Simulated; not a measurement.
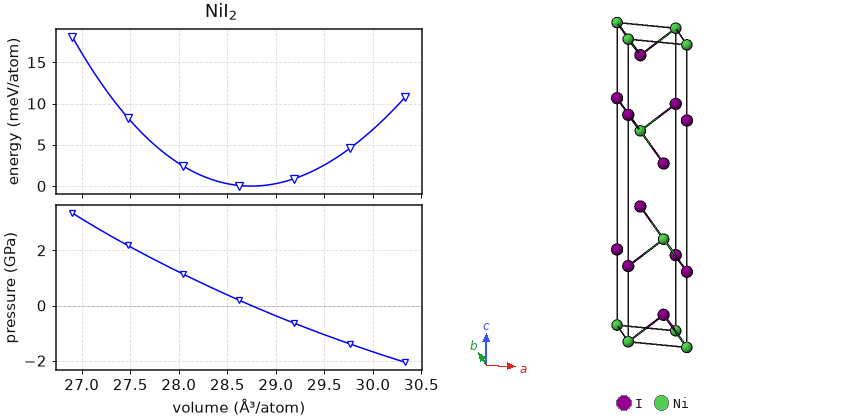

Plotted: energy and pressure against volume for NiI₂, space group R-3m (No. 166). The conventional cell is drawn beside the plot.

Cell as given: a = 6.920 Å, b = 6.920 Å, c = 6.920 Å, α = 32.67°, β = 32.67°, γ = 32.67°; 3 atoms.

Calculation: all-electron LAPW DFT, collinear spins; energies at scaled volumes of the given cell, shape and fractions fixed, counted from the fit's minimum, third-order Birch-Murnaghan fit. Level: r2SCAN, collinear spin.

k mesh 8×8×8; occupations Fermi–Dirac; smearing width 0.05 eV; potentials all electron LAPW, scalar relativistic; program settings basis error eV/atom 0.002.

> What equilibrium volume and bulk modulus follow from the curve?

A third-order Birch–Murnaghan fit gives V0 = 28.75 Å³/atom, B0 = 43.5 GPa and B′ = 4.4.

> Read off the course of the pressure.

It falls from 3.36 GPa at volume 26.90 Å³/atom to −2.06 GPa at 30.34 Å³/atom, and changes sign near 28.75 Å³/atom.

Note: shape and atomic fractions are frozen while scaling, which makes layered, chain and framework solids too stiff.

A run of the r2SCAN equation of state behind this (3 atoms in its input) took 3.7 min on 4 threads of AMD EPYC 7R43 (Zen 3). The host was shared, and the program was a development build.
